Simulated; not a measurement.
# AgBr: electronic free energy of the static lattice less the lowest against volume, fitted and tested on a withheld row

The database entry behind the starting cell differs from later determinations by our own check (about 0.6 % short of the room-temperature cell), so it need not match the best structure at ambient conditions.

System: AgBr, 1 Ag and 1 Br in the cell, space group Fm-3m. From the study “AgBr (Fm-3m): phonons against volume”.

Method: DFT PBE, scalar-relativistic, plane waves, PAW. Settings shared by all rows: cutoff 420 eV, 8×8×8 k-mesh, fixed occupations. Imaginary modes appear at V/V0 = 1.015, 1.03 and 1.05, so too few stable volumes remain for a free-energy fit.

Each row is one run; the cell is scaled evenly and the fractional positions agree within 0.0002.

Computed values, one withheld (times on 2 threads of Arm Neoverse V2, shared host):

| volume (Å³/atom) | electronic free energy of the static lattice less the lowest (meV/atom) | time |
| --- | --- | --- |
| 24.161 | 2.256 | 0.71 s |
| 24.534 | ? | 0.71 s |
| 25.281 | 0.000 | 0.72 s |
| 25.655 | 1.888 | 0.71 s |
| 26.153 | 6.122 | 0.73 s |

Q: Fit the rows given and predict the electronic free energy of the static lattice less the lowest at volume = 24.534 Å³/atom.

**Law.** Energy against volume follows the Birch–Murnaghan form, which is a polynomial in the Eulerian strain: second order (which fixes B′ at 4), a parabola in t = (V/25.281)^(−2/3) − 1. In symbols, E = c0 + c1 t + c2 t², with electronic free energy of the static lattice less the lowest in meV/atom.

**Fit.** Least squares on 4 rows gives c0 = 0.011076, c1 = -127.412 and c2 = 6539.7.

| volume (Å³/atom) | t | computed | fit | computed − fit |
| --- | --- | --- | --- | --- |
| 24.161 | 0.03067 | 2.256 | 2.2549 | 0.0011 |
| 25.281 | 0 | 0.000 | 0.0111 | -0.0111 |
| 25.655 | -0.0097425 | 1.888 | 1.8731 | 0.0149 |
| 26.153 | -0.022354 | 6.122 | 6.1270 | -0.0050 |

The slope vanishes at t = 0.009741, so the minimum lies at V = 25.281 × (1 + t)^(−3/2) = 24.92 Å³/atom. There B = V d²E/dV² = (4/9)(1 + t)² (d²E/dt²) / V = 38.1 GPa.

**Prediction.** At volume = 24.534 Å³/atom, t = 0.020197, so the law predicts 0.1054 meV/atom. The computed value is 0.057 meV/atom, 0.0484 below the prediction. The row lies between fitted rows, so this is an interpolation.

So the prediction fails: the law follows the fitted rows but not this one.

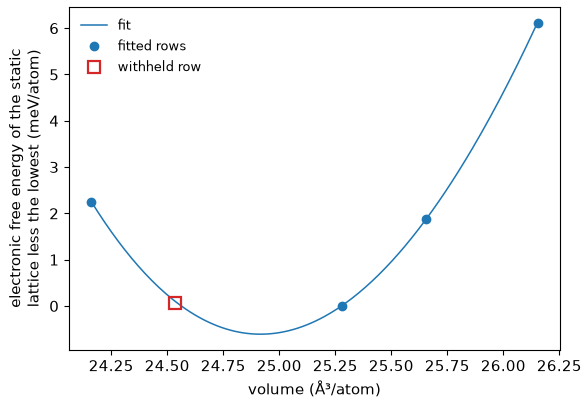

The rows, the fitted law and the withheld row.

[Hosts, paths, dates, database ids (printed as entryN), source tags and the programs' standing remarks are cut or masked in the printed files.]

[A step with changed settings may run another functional than the one named; its input shows which.]
